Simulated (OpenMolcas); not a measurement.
**Mn²⁺: multiconfigurational calculation**

- system: Mn²⁺, among 6 point charges of −1 e at 2.07 Å, trigonal prism (D3h), axial distortion 1.03, whose field is part of the energies.
- method: state-averaged SS-CASPT2, IPEA shift 0.25, imaginary shift 0.1 hartree, closed shells 3s 3p correlated, active space 5 electrons in the shell 3d, basis ANO-RCC-VDZP, DKH2 scalar Hamiltonian, spin-orbit coupling by RASSI with atomic mean-field integrals (OpenMolcas)

**Input**
```
&GATEWAY
Coord
1

Mn 0.0 0.0 0.0
Basis=ANO-RCC-VDZP
Group=NoSym
NoMove
AngMom=0.0 0.0 0.0
AMFI
XField
6 Angstrom 0
1.598939 0.000000 1.314646 -1.000000
-0.799470 1.384722 1.314646 -1.000000
-0.799470 -1.384722 1.314646 -1.000000
1.598939 0.000000 -1.314646 -1.000000
-0.799470 1.384722 -1.314646 -1.000000
-0.799470 -1.384722 -1.314646 -1.000000
&SEWARD
&RASSCF
FileOrb=start.orb
Symmetry=1
Spin=6
nActEl=5 0 0
Inactive=9
Ras2=5
CIRoot=1 1 1
SDav=1
CIMx=300
Iter=120 100
PrWF=0.3
OrbListing=Nothing
MaxOrb=0
>>> COPY $Project.JobIph JOB001
&RASSCF
FileOrb=start.orb
Symmetry=1
Spin=4
nActEl=5 0 0
Inactive=9
Ras2=5
CIRoot=24 24 1
SDav=24
CIMx=300
Iter=120 100
PrWF=0.3
OrbListing=Nothing
MaxOrb=0
>>> COPY $Project.JobIph JOB002
&RASSCF
FileOrb=start.orb
Symmetry=1
Spin=2
nActEl=5 0 0
Inactive=9
Ras2=5
CIRoot=75 75 1
SDav=75
CIMx=300
Iter=120 100
PrWF=0.3
OrbListing=Nothing
MaxOrb=0
>>> COPY $Project.JobIph JOB003
&RASSI
NrOfJobIphs=3 1 24 75
1
1 2 3 4 5 6 7 8 9 10 11 12 13 14 15 16 17 18 19 20 21 22 23 24
1 2 3 4 5 6 7 8 9 10 11 12 13 14 15 16 17 18 19 20 21 22 23 24 25 26 27
28 29 30 31 32 33 34 35 36 37 38 39 40 41 42 43 44 45 46 47 48 49 50 51
52 53 54 55 56 57 58 59 60 61 62 63 64 65 66 67 68 69 70 71 72 73 74 75
IphNames
JOB001
JOB002
JOB003
EJob
SpinOrbit
DIPRint=1.0
SOCoupling=1000.0
Subsets=2
Property=9
'ANGMOM' 1 'ANGMOM' 2 'ANGMOM' 3 'MLTPL  1' 1 'MLTPL  1' 2 'MLTPL  1' 3
'AMFI' 1 'AMFI' 2 'AMFI' 3
SOProperty=3
'ANGMOM' 1 'ANGMOM' 2 'ANGMOM' 3
>>> COPY JOB001 $Project.JobIph
&CASPT2
Multistate=1 1
Frozen=5
IPEA=0.25
Imaginary=0.1
MaxIter=60
WThr=0.0 0.3 0.05
PrWF=0.5
NoMix
>>> COPY JOB002 $Project.JobIph
&CASPT2
Multistate=24 1 2 3 4 5 6 7 8 9 10 11 12 13 14 15 16 17 18 19 20 21 22
23 24
NoMult
Frozen=5
IPEA=0.25
Imaginary=0.1
MaxIter=60
WThr=0.0 0.3 0.05
PrWF=0.5
NoMix
>>> COPY JOB003 $Project.JobIph
&CASPT2
Multistate=75 1 2 3 4 5 6 7 8 9 10 11 12 13 14 15 16 17 18 19 20 21 22
23 24 25 26 27 28 29 30 31 32 33 34 35 36 37 38 39 40 41 42 43 44 45 46
47 48 49 50 51 52 53 54 55 56 57 58 59 60 61 62 63 64 65 66 67 68 69 70
71 72 73 74 75
NoMult
Frozen=5
IPEA=0.25
Imaginary=0.1
MaxIter=60
WThr=0.0 0.3 0.05
PrWF=0.5
NoMix
```

The file start.orb holds starting orbitals from an earlier step. A driver script formed the levels outside the program, from RASSI's spin-orbit matrix and the CASPT2 energies (for multi-state variants, the effective Hamiltonian), averaged over the components of each term or state. The log and the time are those of the CASPT2 step.

Launched with:
```bash
OMP_NUM_THREADS=1 MOLCAS_MEM=1689 MOLCAS_PROJECT=a pymolcas a.inp > a.log  # once for each step of the input, in one work folder
```

**Output (extracts)**
```
--- CASPT2 ---
Orbital specifications:
      -----------------------

      Symmetry species                           1
                                                 a
      Frozen orbitals                            5
      Inactive orbitals                          4
      Active orbitals                            5
      Secondary orbitals                        20
      Deleted orbitals                           0
      Number of basis functions                 34
Type of calculation                        SS-CASPT2
      Fock operator                              state-specific
      IPEA shift                                 0.25
      Real shift                                 0.00
      Imaginary shift                            0.10
      The input orbitals will be transformed to quasi-canonical
Reference energy:       -1159.6724463757
      E2 (Non-variational):      -0.3070036375
      Shift correction:          -0.0001396939
      E2 (Variational):          -0.3071433314
      Total energy:           -1159.9795897070
      Residual norm:              0.0000000479
      Reference weight:           0.94718
      Contributions to the CASPT2 correlation energy
      Active & Virtual Only:         -0.0674680809
      One Inactive Excited:          -0.1513165759
      Two Inactive Excited:          -0.0882189807
::    CASPT2 Root  1     Total energy:  -1159.97958971
--- CASPT2 ---
Orbital specifications:
      -----------------------

      Symmetry species                           1
                                                 a
      Frozen orbitals                            5
      Inactive orbitals                          4
      Active orbitals                            5
      Secondary orbitals                        20
      Deleted orbitals                           0
      Number of basis functions                 34
Type of calculation                        SS-CASPT2
      Fock operator                              state-specific
      IPEA shift                                 0.25
      Real shift                                 0.00
      Imaginary shift                            0.10
      The input orbitals will be transformed to quasi-canonical
Reference energy:       -1159.5303799515
      E2 (Non-variational):      -0.3206104593
      Shift correction:          -0.0001657680
      E2 (Variational):          -0.3207762272
      Total energy:           -1159.8511561787
      Residual norm:              0.0000004776
      Reference weight:           0.94348
      Contributions to the CASPT2 correlation energy
      Active & Virtual Only:         -0.0736927720
      One Inactive Excited:          -0.1577146793
      Two Inactive Excited:          -0.0892030079
Reference energy:       -1159.5303799491
      E2 (Non-variational):      -0.3206085792
      Shift correction:          -0.0001652940
      E2 (Variational):          -0.3207738732
      Total energy:           -1159.8511538222
      Residual norm:              0.0000004763
      Reference weight:           0.94348
      Contributions to the CASPT2 correlation energy
      Active & Virtual Only:         -0.0736910119
      One Inactive Excited:          -0.1577145724
      Two Inactive Excited:          -0.0892029949
::    CASPT2 Root  1     Total energy:  -1159.85115618
::    CASPT2 Root  2     Total energy:  -1159.85115382
::    CASPT2 Root  3     Total energy:  -1159.85104972
::    CASPT2 Root  4     Total energy:  -1159.85111672
::    CASPT2 Root  5     Total energy:  -1159.85068200
::    CASPT2 Root  6     Total energy:  -1159.85049526
::    CASPT2 Root  7     Total energy:  -1159.84836828
::    CASPT2 Root  8     Total energy:  -1159.84879248
::    CASPT2 Root  9     Total energy:  -1159.84881067
::    CASPT2 Root 10     Total energy:  -1159.83919625
::    CASPT2 Root 11     Total energy:  -1159.83280445
::    CASPT2 Root 12     Total energy:  -1159.83280344
::    CASPT2 Root 13     Total energy:  -1159.82317657
::    CASPT2 Root 14     Total energy:  -1159.82258884
::    CASPT2 Root 15     Total energy:  -1159.82256943
::    CASPT2 Root 16     Total energy:  -1159.82119602
::    CASPT2 Root 17     Total energy:  -1159.82119659
::    CASPT2 Root 18     Total energy:  -1159.76794787
::    CASPT2 Root 19     Total energy:  -1159.76772828
::    CASPT2 Root 20     Total energy:  -1159.76383729
::    CASPT2 Root 21     Total energy:  -1159.76258684
::    CASPT2 Root 22     Total energy:  -1159.76255203
::    CASPT2 Root 23     Total energy:  -1159.76180129
::    CASPT2 Root 24     Total energy:  -1159.76180178
--- CASPT2 ---
Orbital specifications:
      -----------------------

      Symmetry species                           1
                                                 a
      Frozen orbitals                            5
      Inactive orbitals                          4
      Active orbitals                            5
      Secondary orbitals                        20
      Deleted orbitals                           0
      Number of basis functions                 34
Type of calculation                        SS-CASPT2
      Fock operator                              state-specific
      IPEA shift                                 0.25
      Real shift                                 0.00
      Imaginary shift                            0.10
      The input orbitals will be transformed to quasi-canonical
Reference energy:       -1159.4697211674
      E2 (Non-variational):      -0.3223414671
      Shift correction:          -0.0002411399
      E2 (Variational):          -0.3225826070
      Total energy:           -1159.7923037744
      Residual norm:              0.0000001600
      Reference weight:           0.94198
      Contributions to the CASPT2 correlation energy
      Active & Virtual Only:         -0.0726516459
      One Inactive Excited:          -0.1665411021
      Two Inactive Excited:          -0.0831487191
Reference energy:       -1159.4697211670
      E2 (Non-variational):      -0.3222898668
      Shift correction:          -0.0002396383
      E2 (Variational):          -0.3225295050
      Total energy:           -1159.7922506721
      Residual norm:              0.0000001587
      Reference weight:           0.94201
      Contributions to the CASPT2 correlation energy
      Active & Virtual Only:         -0.0726287804
      One Inactive Excited:          -0.1665141061
      Two Inactive Excited:          -0.0831469803
::    CASPT2 Root  1     Total energy:  -1159.79230377
::    CASPT2 Root  2     Total energy:  -1159.79225067
::    CASPT2 Root  3     Total energy:  -1159.79131260
::    CASPT2 Root  4     Total energy:  -1159.79131591
::    CASPT2 Root  5     Total energy:  -1159.79063554
::    CASPT2 Root  6     Total energy:  -1159.79044977
::    CASPT2 Root  7     Total energy:  -1159.79066799
::    CASPT2 Root  8     Total energy:  -1159.79066807
::    CASPT2 Root  9     Total energy:  -1159.78909125
::    CASPT2 Root 10     Total energy:  -1159.78888550
::    CASPT2 Root 11     Total energy:  -1159.78844212
::    CASPT2 Root 12     Total energy:  -1159.79035330
::    CASPT2 Root 13     Total energy:  -1159.79034188
::    CASPT2 Root 14     Total energy:  -1159.78204278
::    CASPT2 Root 15     Total energy:  -1159.78205168
::    CASPT2 Root 16     Total energy:  -1159.77928959
::    CASPT2 Root 17     Total energy:  -1159.77928876
::    CASPT2 Root 18     Total energy:  -1159.77751751
::    CASPT2 Root 19     Total energy:  -1159.77313009
::    CASPT2 Root 20     Total energy:  -1159.77312781
::    CASPT2 Root 21     Total energy:  -1159.77337831
::    CASPT2 Root 22     Total energy:  -1159.76959982
::    CASPT2 Root 23     Total energy:  -1159.76959924
::    CASPT2 Root 24     Total energy:  -1159.76698655
::    CASPT2 Root 25     Total energy:  -1159.76721277
::    CASPT2 Root 26     Total energy:  -1159.75366451
::    CASPT2 Root 27     Total energy:  -1159.75366925
::    CASPT2 Root 28     Total energy:  -1159.75279294
::    CASPT2 Root 29     Total energy:  -1159.75284610
::    CASPT2 Root 30     Total energy:  -1159.75324509
```

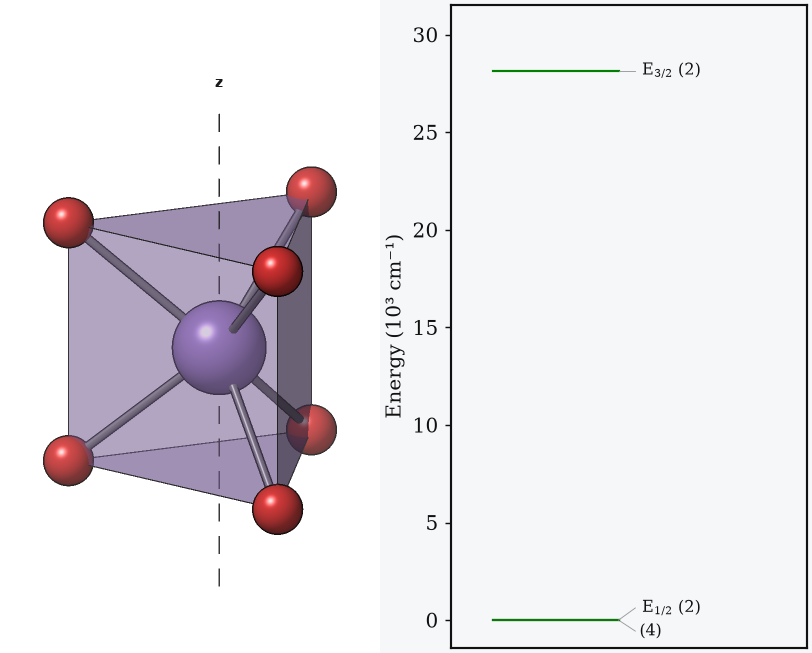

Figure 1. Mn²⁺ (3d⁵) among 6 point charges of −1 e at 2.07 Å, arranged as: trigonal prism (D3h), axial distortion 1.03, with its levels. Labels give the representation in O, Td, D4 or D3 as the site allows (double group for half-integer spin) where it could be assigned and, in brackets, the degeneracy; spin-free states, where drawn, share the zero of the spin-orbit levels. The ground level is 4-fold degenerate, 100 % from states of spin multiplicity 6. The next level lies at 0.13 cm⁻¹ (E₁/₂).

**Summary**

- outcome: converged
- energy of the lowest spin-free term: −1159.97959 hartree
- energy of the lowest spin-orbit level: −1159.97967 hartree
- CASPT2 correlation energy: −0.3071 hartree
- largest spread among components of a term: 49.6 cm⁻¹
- lowest reference weight: 0.933
- hardware: 1 thread of Intel Xeon (Granite Rapids), 128 GiB of memory available, shared host
- wall time: 6.1 s

**Remarks**

Limits: point charges lack covalency, field too small at true ligand charges; small active space favours high spin, ground spin may be wrong.
